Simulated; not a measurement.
## MnB4 (Pnnm): relaxation for a chemical potential

A reference phase for chemical potentials: MnB4 (Pnnm).

Main program and level: unnamed code; plane-wave PAW DFT, r2SCAN; relaxation of a reference phase for chemical potentials; PAW set soft_1.

In doubt: warnings of the run leave room for a lower electronic state, so energies may not be the lowest and differences between runs may mislead.

**1. Set-up**

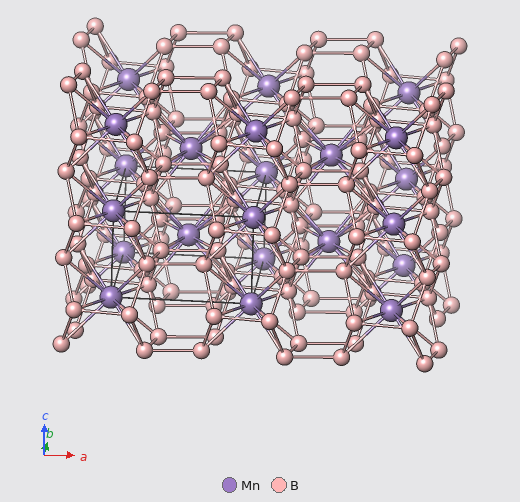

The starting structure, seen slightly off an axis (manganese light purple, boron pink). 2×1×2 cells are drawn. Some periodic images of atoms are drawn too.

**2. Reference phase**

Cell and atoms are relaxed together, until forces and stress fall under their thresholds.

File r2scan/input.yaml:

```yaml
crystal:
  lattice:
    - [4.592843, 0.0, 0.0]
    - [0.0, 5.3317361, 0.0]
    - [0.0, 0.0, 2.9374181]
  atoms:
    - { symbol: Mn, position: [0.5, 0.5, 0.5], spin: 4.0 }
    - { symbol: Mn, position: [0.0, 0.0, 0.0], spin: 4.0 }
    - { symbol: B, position: [0.66484153, 0.86986816, 0.5] }
    - { symbol: B, position: [0.33515847, 0.13013184, 0.5] }
    - { symbol: B, position: [0.16484153, 0.63013184, 0.0] }
    - { symbol: B, position: [0.83515847, 0.36986816, 0.0] }
    - { symbol: B, position: [0.73633585, 0.18442202, 0.5] }
    - { symbol: B, position: [0.26366415, 0.81557798, 0.5] }
    - { symbol: B, position: [0.23633585, 0.31557798, 0.0] }
    - { symbol: B, position: [0.76366415, 0.68442202, 0.0] }
magnetization:
  spin_polarized: true
basis:
  ecutwfc: 500
  xc_grid: 2
hamiltonian:
  xc: r2scan
  pseudopotentials: { kind: paw, paw: { folder: soft_1 } }
kpoints:
  mp_grid: { grid: [9, 7, 13] }
scf:
  occupations: { method: fermi_dirac, width: 0.05 }
  max_iter: 150
output:
  forces: true
  stress: true
relax:
  f_tol: 0.01
  max_steps: 60
  cell: {}
checkpoint:
  write: "../r2scan.run"
  compress: false
  write_wavefunctions: false
  write_every: 100000
```

Run with:

```sh
> dft run input.yaml --threads 4 --pin off --max-ram 6594MiB --backend cpu --events-out ev --progress --plain --runs-dir out
```

Numbers of over 12 decimals in the logs are rounded to 6 here.

The log of the run:

```text
[... repeated set-up lines and file paths are left out, and long positions are rounded to six places ...]
Engine: dft, aarch64-unknown-linux-gnu
Pseudopotentials: kind: paw
Pseudopotential: Mn, paw, valence charge 15, recommended cutoff 500 eV (meta_gga), soft_1/Mn.paw
Pseudopotential: B, paw, valence charge 3, recommended cutoff 500 eV (meta_gga), soft_1/B.paw
Functional definition: r2SCAN
  parameter k0 = 0.174
  parameter k1 = 0.065
  parameter a1 = 4.9479
  exchange = r2scan_x(k0 = k0, k1 = k1, a1 = a1)
  correlation = r2scan_c
Crystal: 10 atoms, lattice volume = 71.931 Å³
Basis set: ecut = 500 eV, 1825 PW (Γ), exchange–correlation on 72×80×48 points (8 copies of the dense FFT grid, shifted against one another)
Bands: 41, of which v1, the nominal top of the filled ones, is band 27 counted from 1 (26 counted from 0)
Symmetry: 8 space group operations
Space group: Pnnm (ITA 58), of the structure as read, at distance tolerance 4.2e-5 Å
Magnetic group: BNS 58.393 (UNI 491), of the structure as read, at distance tolerance 4.2e-5 Å
k-points: 140 of 819
Non-local potential: Mn, projectors of the file, l = 0: 3, l = 1: 2, l = 2: 3, l = 3: 1
Non-local potential: B, projectors of the file, l = 0: 2, l = 1: 2, l = 2: 1
PAW form: soft (Blöchl's): semilocal exchange-correlation on the pseudo side does not see the compensation charge
PAW frozen core: Mn, regenerated for the run's functional (the file was generated under x = pbe(κ = 0.804, μ = 0.219515), c = pbe(β = 0.066725))
PAW frozen core: B, regenerated for the run's functional (the file was generated under x = pbe(κ = 0.804, μ = 0.219515), c = pbe(β = 0.066725))
PAW one-centre angular grid: Mn, 590 points (default); XC on 160 Gauss nodes
PAW one-centre angular grid: B, 302 points (default); XC on 223 of its mesh's 2233 points in the sphere
Initial density: superposition of atomic densities (chi_scale 0.1, normalization cell, long waves kept (reshape's long-wave potential 0.00 eV rms))
Starting moments: Σ|m| = 8 μB on 2 of 10 sites
Initial wavefunctions: pseudopotential atomic-orbital guess
Functional: x = r2scan, c = r2scan; τ floored in thin density (d = 2e-4 eV/Å³)
SCF iter   1: F=—  HF=-9059.633239 eV  |F-HF|=—  |Δ(HF+E_count)|=         —  Δρ=1.15e-1 (↑1.15e-1 ↓4.66e-2)  dr2=1.24e1  dr2_τ=4.29e-1  dr2_m=2.37e0  M=5.135 μB ∫|m|=6.315 μB  β_m=0.84  ethr=3.10e-3  ⟨swp⟩=6.0  Hψ=47974  notcnv=0  defer=38
Mixer restart at iter 1: flushing history
preconditioner: auto → Kerker (q_TF=auto, 2.601 Å⁻¹)  [metal: Δε(μ)=0.001 eV  Ē_g=12.043 eV  σ=0.050 eV  W_gap=0.00  n_scr=20 (ndim 8)  ℏωp=27.0 eV  f_vac=0.000  D(μ)=2.79/eV (n_scr^D=20)]
spin=Collinear: Kerker preconditioning applied to the charge; magnetization (m = ρ↑ − ρ↓) channel mixes plain (no charge-response kernel on spin).
SCF iter   2: F=—  HF=-9057.042416 eV  |F-HF|=—  |Δ(HF+E_count)|=    2.59e0  Δρ=3.29e-2 (↑3.29e-2 ↓2.98e-2)  dr2=2.84e0  dr2_τ=6.19e-3  dr2_m=5.69e-2  M=4.848 μB ∫|m|=6.385 μB  β_m=1.00  ethr=3.10e-3  ⟨swp⟩=3.0  Hψ=25215  notcnv=0  defer=1454  κ⁻¹=1.0e0(r=1)
SCF iter   3: F=—  HF=-9057.765071 eV  |F-HF|=—  |Δ(HF+E_count)|=   7.23e-1  Δρ=2.54e-2 (↑1.87e-2 ↓2.54e-2)  dr2=1.12e0  dr2_τ=6.66e-3  dr2_m=5.33e-2  M=4.420 μB ∫|m|=6.096 μB  β_m=1.00  ethr=3.10e-3  ⟨swp⟩=2.0  Hψ=15119  notcnv=0  defer=1516  κ⁻¹=7.1e-2(r=2)
SCF iter   4: F=—  HF=-9058.777333 eV  |F-HF|=—  |Δ(HF+E_count)|=    1.01e0  Δρ=2.37e-2 (↑1.41e-2 ↓2.37e-2)  dr2=8.45e-1  dr2_τ=5.11e-3  dr2_m=7.15e-2  M=4.074 μB ∫|m|=5.748 μB  β_m=1.00  ethr=2.08e-3  ⟨swp⟩=2.0  Hψ=14664  notcnv=0  defer=1584  κ⁻¹=4.1e-3(r=3)
SCF iter   5: F=—  HF=-9060.845121 eV  |F-HF|=—  |Δ(HF+E_count)|=    2.07e0  Δρ=1.45e-2 (↑1.01e-2 ↓1.45e-2)  dr2=4.08e-1  dr2_τ=9.17e-4  dr2_m=5.04e-2  M=2.792 μB ∫|m|=4.523 μB  β_m=1.00  ethr=1.56e-3  ⟨swp⟩=3.6  Hψ=22157  notcnv=0  defer=1590  κ⁻¹=2.0e-4(r=4)
SCF iter   6: F=—  HF=-9061.621133 eV  |F-HF|=—  |Δ(HF+E_count)|=   7.76e-1  Δρ=7.23e-3 (↑7.23e-3 ↓6.93e-3)  dr2=1.03e-1  dr2_τ=1.01e-3  dr2_m=7.32e-3  M=1.900 μB ∫|m|=3.563 μB  β_m=0.41  ethr=7.55e-4  ⟨swp⟩=2.8  Hψ=20367  notcnv=0  defer=1691  κ⁻¹=1.3e-4(r=5)
SCF iter   7: F=—  HF=-9062.261067 eV  |F-HF|=—  |Δ(HF+E_count)|=         —  Δρ=1.13e-2 (↑1.13e-2 ↓1.04e-2)  dr2=2.11e-2  dr2_τ=1.60e-3  dr2_m=7.16e-2  M=1.390 μB ∫|m|=2.167 μB  β_m=0.49  ethr=1.92e-4  ⟨swp⟩=3.0  Hψ=23275  notcnv=0  defer=1692
Mixer restart at iter 7: flushing history
SCF iter   8: F=—  HF=-9062.432530 eV  |F-HF|=—  |Δ(HF+E_count)|=   1.71e-1  Δρ=1.16e-2 (↑1.16e-2 ↓5.92e-3)  dr2=3.44e-2  dr2_τ=8.30e-4  dr2_m=4.33e-2  M=1.387 μB ∫|m|=2.002 μB  β_m=0.98  ethr=3.91e-5  ⟨swp⟩=2.0  Hψ=22313  notcnv=0  defer=1857  κ⁻¹=1.0e0(r=1)
SCF iter   9: F=—  HF=-9062.501744 eV  |F-HF|=—  |Δ(HF+E_count)|=   6.92e-2  Δρ=8.10e-3 (↑8.10e-3 ↓2.53e-3)  dr2=3.39e-2  dr2_τ=4.21e-4  dr2_m=1.25e-2  M=1.385 μB ∫|m|=1.814 μB  β_m=1.00  ethr=3.91e-5  ⟨swp⟩=2.0  Hψ=18897  notcnv=0  defer=1863  κ⁻¹=2.4e-1(r=2)
SCF iter  10: F=—  HF=-9062.530283 eV  |F-HF|=—  |Δ(HF+E_count)|=   2.85e-2  Δρ=3.16e-3 (↑3.16e-3 ↓2.64e-3)  dr2=1.68e-2  dr2_τ=1.09e-4  dr2_m=8.48e-5  M=1.373 μB ∫|m|=1.690 μB  β_m=1.00  ethr=3.91e-5  ⟨swp⟩=2.3  Hψ=18877  notcnv=0  defer=1863  κ⁻¹=3.5e-2(r=3)
SCF iter  11: F=—  HF=-9062.578680 eV  |F-HF|=—  |Δ(HF+E_count)|=   4.84e-2  Δρ=2.72e-3 (↑2.72e-3 ↓2.17e-3)  dr2=1.22e-2  dr2_τ=7.83e-5  dr2_m=9.70e-5  M=1.365 μB ∫|m|=1.678 μB  β_m=1.00  ethr=3.11e-5  ⟨swp⟩=1.8  Hψ=12837  notcnv=0  defer=1846  κ⁻¹=5.7e-3(r=4)
SCF iter  12: F=—  HF=-9062.669608 eV  |F-HF|=—  |Δ(HF+E_count)|=   9.09e-2  Δρ=4.96e-4 (↑4.71e-4 ↓4.96e-4)  dr2=2.07e-4  dr2_τ=6.14e-6  dr2_m=9.05e-5  M=1.328 μB ∫|m|=1.618 μB  β_m=1.00  ethr=2.26e-5  ⟨swp⟩=2.1  Hψ=20519  notcnv=0  defer=1846  κ⁻¹=3.9e-4(r=5)
SCF iter  13: F=—  HF=-9062.667282 eV  |F-HF|=—  |Δ(HF+E_count)|=   2.33e-3  Δρ=3.20e-4 (↑3.12e-4 ↓3.20e-4)  dr2=1.48e-4  dr2_τ=4.52e-6  dr2_m=5.66e-6  M=1.327 μB ∫|m|=1.628 μB  β_m=1.00  ethr=3.83e-7  ⟨swp⟩=2.0  Hψ=20044  notcnv=0  defer=1840  κ⁻¹=1.1e-4(r=6)
SCF iter  14: F=—  HF=-9062.668812 eV  |F-HF|=—  |Δ(HF+E_count)|=   1.53e-3  Δρ=2.34e-4 (↑2.34e-4 ↓1.98e-4)  dr2=7.85e-5  dr2_τ=9.01e-7  dr2_m=1.94e-6  M=1.330 μB ∫|m|=1.626 μB  β_m=1.00  ethr=2.74e-7  ⟨swp⟩=2.0  Hψ=19057  notcnv=0  defer=1840  κ⁻¹=1.1e-4(r=7)
SCF iter  15: F=—  HF=-9062.670163 eV  |F-HF|=—  |Δ(HF+E_count)|=   1.35e-3  Δρ=1.21e-4 (↑1.21e-4 ↓7.85e-5)  dr2=2.31e-5  dr2_τ=2.30e-7  dr2_m=1.04e-6  M=1.335 μB ∫|m|=1.624 μB  β_m=1.00  ethr=1.45e-7  ⟨swp⟩=3.0  Hψ=20765  notcnv=0  defer=1840  κ⁻¹=2.1e-5(r=8)
[...]
relax step   4: F+E_penalty+E_count = -9062.67055147 eV  Δ(F+E_penalty+E_count) = -6.101e-5 eV  max|allowed force component| = 8.187e-3 eV/Å  Δτ_max = 0.0044 Å  P = +0.098 GPa  Ω = 72.015 Å³  energy of the carried Pulay correction = -4.251e-5 eV  (11 SCF iters, dr2 threshold 6.82e-9 eV, accepted)
relax step   5: F+E_penalty+E_count = -9062.67057762 eV  Δ(F+E_penalty+E_count) = -2.614e-5 eV  max|allowed force component| = 1.925e-3 eV/Å  Δτ_max = 0.0013 Å  P = +0.009 GPa  Ω = 72.029 Å³  energy of the carried Pulay correction = -4.924e-5 eV  (10 SCF iters, dr2 threshold 8.58e-8 eV, accepted)
Initial wavefunctions: pseudopotential atomic-orbital guess (no wavefunctions were taken with the density)
iter 1 solved again at ethr=3.86e-8 eV; its pass at ethr=3.10e-3 eV (dr2=2.09e-5 eV) is discarded
SCF iter   1: F=—  HF=-9062.670630 eV  |F-HF|=—  |Δ(HF+E_count)|=         —  Δρ=2.21e-5 (↑2.07e-5 ↓2.21e-5)  dr2=9.84e-7  dr2_τ=4.95e-9  dr2_m=5.93e-10  M=1.334 μB ∫|m|=1.627 μB  β_m=1.00  ethr=3.86e-8  ⟨swp⟩=4.0  Hψ=86220  notcnv=0
SCF iter   2: F=—  HF=-9062.670631 eV  |F-HF|=—  |Δ(HF+E_count)|=   9.35e-7  Δρ=1.33e-5 (↑1.33e-5 ↓1.12e-5)  dr2=2.87e-7  dr2_τ=4.20e-9  dr2_m=8.41e-10  M=1.334 μB ∫|m|=1.627 μB  β_m=1.00  ethr=1.82e-9  ⟨swp⟩=2.1  Hψ=17500  notcnv=0  κ⁻¹=1.0e0(r=1)
SCF iter   3: F=—  HF=-9062.670631 eV  |F-HF|=—  |Δ(HF+E_count)|=   6.42e-8  Δρ=7.42e-6 (↑7.02e-6 ↓7.42e-6)  dr2=1.03e-7  dr2_τ=5.99e-10  dr2_m=6.65e-11  M=1.334 μB ∫|m|=1.627 μB  β_m=1.00  ethr=5.31e-10  ⟨swp⟩=2.0  Hψ=12906  notcnv=0  κ⁻¹=1.3e-3(r=2)
SCF iter   4: F=—  HF=-9062.670631 eV  |F-HF|=—  |Δ(HF+E_count)|=   1.82e-8  Δρ=4.89e-6 (↑4.55e-6 ↓4.89e-6)  dr2=4.56e-8  dr2_τ=2.34e-10  dr2_m=3.34e-11  M=1.334 μB ∫|m|=1.627 μB  β_m=1.00  ethr=1.91e-10  ⟨swp⟩=1.5  Hψ=11975  notcnv=0  κ⁻¹=5.1e-5(r=3)
SCF iter   5: F=—  HF=-9062.670631 eV  |F-HF|=—  |Δ(HF+E_count)|=   7.92e-9  Δρ=2.53e-6 (↑2.38e-6 ↓2.53e-6)  dr2=1.32e-8  dr2_τ=6.40e-11  dr2_m=7.08e-12  M=1.334 μB ∫|m|=1.627 μB  β_m=1.00  ethr=8.45e-11  ⟨swp⟩=2.1  Hψ=13474  notcnv=0  κ⁻¹=2.7e-6(r=4)
SCF iter   6: F=—  HF=-9062.670631 eV  |F-HF|=—  |Δ(HF+E_count)|=  7.13e-10  Δρ=1.06e-6 (↑1.00e-6 ↓1.06e-6)  dr2=2.38e-9  dr2_τ=1.23e-11  dr2_m=2.22e-12  M=1.334 μB ∫|m|=1.627 μB  β_m=1.00  ethr=2.44e-11  ⟨swp⟩=2.0  Hψ=12745  notcnv=0  κ⁻¹=1.2e-6(r=5)
SCF iter   7: F=—  HF=-9062.670631 eV  |F-HF|=—  |Δ(HF+E_count)|=  6.57e-10  Δρ=1.44e-7 (↑1.10e-7 ↓1.44e-7)  dr2=3.41e-11  dr2_τ=3.89e-13  dr2_m=3.90e-13  M=1.334 μB ∫|m|=1.627 μB  β_m=1.00  ethr=4.41e-12  ⟨swp⟩=2.9  Hψ=19099  notcnv=0  κ⁻¹=9.4e-7(r=6)
SCF iter   8: F=—  HF=-9062.670631 eV  |F-HF|=—  |Δ(HF+E_count)|=  2.00e-11  Δρ=7.02e-8 (↑5.64e-8 ↓7.02e-8)  dr2=7.41e-12  dr2_τ=1.00e-13  dr2_m=8.04e-14  M=1.334 μB ∫|m|=1.627 μB  β_m=1.00  ethr=1.00e-12  ⟨swp⟩=1.0  Hψ=11481  notcnv=0  κ⁻¹=2.5e-7(r=7)
SCF iter   9: F=—  HF=-9062.670631 eV  |F-HF|=—  |Δ(HF+E_count)|=  2.18e-11  Δρ=5.25e-8 (↑5.25e-8 ↓5.05e-8)  dr2=6.65e-12  dr2_τ=6.29e-14  dr2_m=6.07e-15  M=1.334 μB ∫|m|=1.627 μB  β_m=1.00  ethr=1.00e-12  ⟨swp⟩=1.0  Hψ=11480  notcnv=0  κ⁻¹=3.0e-8(r=8)
SCF iter  10: F=—  HF=-9062.670631 eV  |F-HF|=—  |Δ(HF+E_count)|=  4.00e-11  Δρ=3.98e-8 (↑3.71e-8 ↓3.98e-8)  dr2=1.75e-12  dr2_τ=5.68e-14  dr2_m=1.64e-14  M=1.334 μB ∫|m|=1.627 μB  β_m=1.00  ethr=1.00e-12  ⟨swp⟩=1.0  Hψ=11482  notcnv=0  κ⁻¹=6.7e-7(r=8)
SCF iter  11: F=-9062.670631 eV  HF=-9062.670631 eV  |F-HF|=0.00e0  |Δ(HF+E_count)|=  2.55e-11  Δρ=2.03e-8 (↑1.38e-8 ↓2.03e-8)  dr2=6.12e-13  dr2_τ=6.00e-15  dr2_m=1.75e-14  M=1.334 μB ∫|m|=1.627 μB  ethr=1.00e-12  ⟨swp⟩=2.1  Hψ=31657  notcnv=0
SCF 6 converged in 11 iterations: F = -9062.670631 eV  dr2 = 6.12e-13
relax step   6: F+E_penalty+E_count = -9062.67063110 eV  Δ(F+E_penalty+E_count) = -5.349e-5 eV  max|allowed force component| = 1.923e-3 eV/Å  Δτ_max = 0.0000 Å  P = +0.010 GPa  Ω = 72.029 Å³  stress off target by 2.49e-2 GPa  SCF on the basis re-selected at this cell (its energy is not comparable with the rows above)  (11 SCF iters)
basis re-selected at this cell: Δ(F+E_penalty+E_count) = -5.349e-5 eV, ΔP = +0.001 GPa vs the last step (what re-selecting the basis moved, of the pressure what is left beyond the Pulay correction that the steps carried, after the strain that the cell walked [...]
WARN: an SCF from antiferromagnetic starting moments (-4.00, 4.00, 0.00, 0.00, 0.00, 0.00, 0.00, 0.00, 0.00, 0.00 Bohr magnetons, atom by atom) was not made, by what the run has read of turns of its moments that order reads lower: the deck asks for what bars [...]
SCF converged after 11 iterations
Stability not checked: this state was not tested for a lower state beside it, because the mixer in use, unlike msr1, does not test its closes by its own steps (another_mixer; see scf.mixing.algorithm and scf.lower_state_search)
Magnetization: 1.3335 μB (27.6668 up, 26.3332 down)
Absolute magnetization: 1.6286 μB (∫|ρ↑−ρ↓|, with the PAW one-centre terms)
Spin contamination: 0.0361 ħ² per cell (⟨S²⟩ above its minimum at these occupations)
Per-site moments (μB) at R_I (Å): [(0.657196, 0.826398), (0.657196, 0.826398), (-0.000856037, 0.705023), [... 7 left out ...]
Free energy (F): -9062.670631 eV
Harris-Foulkes:  -9062.670631 eV  (|F-HF|=0.00e0)
Internal energy: -9062.662009 eV  (E = F + TS)
E sigma→0 (E₀):  -9062.666320 eV
Entropy (-TS):   -0.008622 eV (-0.862 meV/atom)
Fermi energy:    14.630698 eV
--- Per-component energies (eV) ---
  E_band       = -387.739196
  E_kinetic    = 1047.444678
  E_local      = -5122.724839  (includes V_loc(G=0)·N_el)
  E_nonlocal   = 973.458213
  E_hartree    = 2040.552949
  E_xc         = -471.348812
  E_vxc        = -652.570240  (∫ρ·V_xc dr)
  E_paw        = -3311.365832  (= ΣΔE_a)
  E_vpaw       = -753.123198  (= ΣTr[D̂ρ^β])
  E_aug_tail   = 0.000152  (compensation charges beyond the density's cutoff)
  E_vtau       = 38.670195  (kinetic-family band-sum trace: ∫τ·v_τ [+ j·A + Jᵃ·Aᵃ] dr)
  E_ewald      = -4217.964895
  E_core_change = -0.713623  (= ΣΔE_core)
  E_smearing   = -0.008622  (= −TS)
  E_closure    = 0.000000  (closes the sum)
  Σ components = -9062.670631   (vs F -9062.670631, Δ=0.00e0)
--- Forces (eV/Å), atoms counted from 1 ---
  atom   1  Mn     0.00000000     0.00000000     0.00000000
  atom   2  Mn    -0.00000000    -0.00000000     0.00000000
  atom   3  B      0.00092956    -0.00065342     0.00000000
  atom   4  B     -0.00092956     0.00065342     0.00000000
  atom   5  B      0.00092956     0.00065342     0.00000000
  atom   6  B     -0.00092956    -0.00065342     0.00000000
  atom   7  B      0.00127149     0.00192319     0.00000000
  atom   8  B     -0.00127149    -0.00192319     0.00000000
  atom   9  B      0.00127149    -0.00192319     0.00000000
  atom  10  B     -0.00127149     0.00192319     0.00000000
  max |Σ_I F_I| component: 0.00e0 eV/Å
--- Stress (GPa, compression-positive) ---
        0.024899       0.000000       0.000000
        0.000000       0.004186       0.000000
        0.000000       0.000000       0.000497
  P = ⅓ Tr σ = 0.0099 GPa (0.099 kbar)
--- Relaxed structure (5 steps of the walk, 5 accepted, 1 SCFs on fresh bases) ---
  F+E_penalty+E_count = -9062.67063110 eV   max|allowed force component| = 1.923e-3 eV/Å   (the final SCF, on the basis selected at the relaxed cell)
  cell:  # Å, volume = 72.0289 Å³
    - [4.598104, 0.0, 0.0]
    - [0.0, 5.334489, 0.0]
    - [0.0, 0.0, 2.936535]
  atoms:
    - { symbol: Mn, position: [0.5, 0.5, 0.5] }
    - { symbol: Mn, position: [0.0, 0.0, 0.0] }
    - { symbol: B, position: [0.665555, 0.869312, 0.5] }
    - { symbol: B, position: [0.334445, 0.130688, 0.5] }
    - { symbol: B, position: [0.165555, 0.630688, 0.0] }
    - { symbol: B, position: [0.834445, 0.369312, 0.0] }
    - { symbol: B, position: [0.735432, 0.183995, 0.5] }
    - { symbol: B, position: [0.264568, 0.816005, 0.5] }
    - { symbol: B, position: [0.235432, 0.316005, 0.0] }
    - { symbol: B, position: [0.764568, 0.683995, 0.0] }
```

The job ended after 3.8 min (4 threads of Arm Neoverse V1, shared host; peak memory 1 GiB; 15 min of CPU time).

The steps of the relaxation:

| step | energy less that of the first step (eV) | largest force component (eV/Å) | pressure (GPa) | volume (Å³) |
| --- | --- | --- | --- | --- |
| 1 | 0.0000 | 0.0178 | 0.33 | 71.93 |
| 2 | -0.0002 | 0.0121 | 0.16 | 71.97 |
| 3 | -0.0003 | 0.0104 | -0.01 | 72.02 |
| 4 | -0.0004 | 0.0082 | 0.10 | 72.02 |
| 5 | -0.0004 | 0.0019 | 0.01 | 72.03 |
| 6* | -0.0005 | 0.0019 | 0.01 | 72.03 |

Relaxation steps marked * repeat the geometry before them on a plane-wave basis chosen anew for their cell, so energy and pressure can jump there.

Forces are held to the 8 operations that the run works with; a distortion that breaks them can't arise in this run.

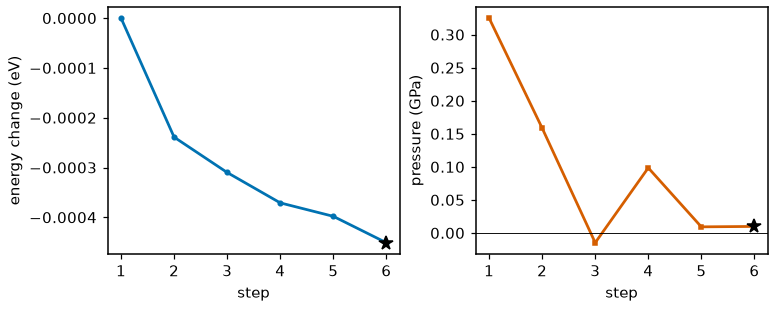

Energy and pressure along the relaxation. Stars mark steps on a basis chosen anew.

| conventional cell, symmetrised | before | after | change |
| --- | --- | --- | --- |
| a (Å) | 4.593 | 4.598 | +0.1 % |
| b (Å) | 5.332 | 5.334 | +0.1 % |
| c (Å) | 2.937 | 2.937 | -0.0 % |
| volume (Å³/atom) | 7.19 | 7.20 | +0.1 % |

Final coordinates:

```xyz
10
Lattice="4.5981 0.0000 0.0000 0.0000 5.3345 0.0000 0.0000 0.0000 2.9365" Properties=species:S:1:pos:R:3 pbc="T T T"
Mn    2.2991    2.6672    1.4683
Mn    0.0000    0.0000    0.0000
B     3.0603    4.6373    1.4683
B     1.5378    0.6972    1.4683
B     0.7612    3.3644    0.0000
B     3.8369    1.9701    0.0000
B     3.3816    0.9815    1.4683
B     1.2165    4.3530    1.4683
B     1.0825    1.6857    0.0000
B     3.5156    3.6488    0.0000
```

Numbers from this step:

```
total moment                          : 1.334 μB
integral of the absolute spin density : 1.629 μB
spin contamination                    : 0.03612
energy per atom on the program's zero : -906.2666 eV
```

Site moment by atom:

| atom | site moment (μB) |
| --- | --- |
| Mn1 | 0.657 |
| Mn2 | 0.657 |
| B3 | -0.001 |
| B4 | -0.001 |
| B5 | -0.001 |
| B6 | -0.001 |
| B7 | -0.011 |
| B8 | -0.011 |
| B9 | -0.011 |
| B10 | -0.011 |

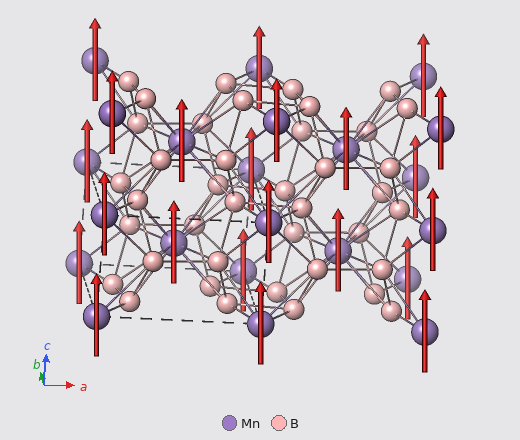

Site moment as arrows, the longest 0.657 μB. Up and down stand for the sign. Arrows give size and sign along the axis of quantisation, drawn up and down the page. 2×1×2 cells are drawn. Some periodic images of atoms are drawn too.

**3. Results**

```
formation energy from Mn (gamma-Mn, layered antiferromagnet) and B (alpha-rhombohedral (B12)) : -0.234 eV/atom
volume per atom, start and end                                                                : 7.19 and 7.20 Å³
cell vectors at the end, lengths                                                              : 4.598, 5.334, 2.937 Å
total moment per atom                                                                         : 0.13 μB
```

The cell grew by 0.1 % in volume. The energy per atom is on the program's own zero and has a meaning only in differences between runs alike. One magnetic start was tried, so a lower magnetic order may exist. More than half of the starting moments were lost; a state of higher spin may be the true one.

[Logs are printed without paths, hosts, clocks, repeated set-up lines and the standing remarks that a program may print on its own settings, such as how far it seeks lower states.]

[Elemental Th, Pa, Ac and Ra were run at their measured lattice, without relaxation.]

[Hosts, paths, dates, database ids (printed as entryN), source tags and the programs' standing remarks are cut or masked in the printed files.]
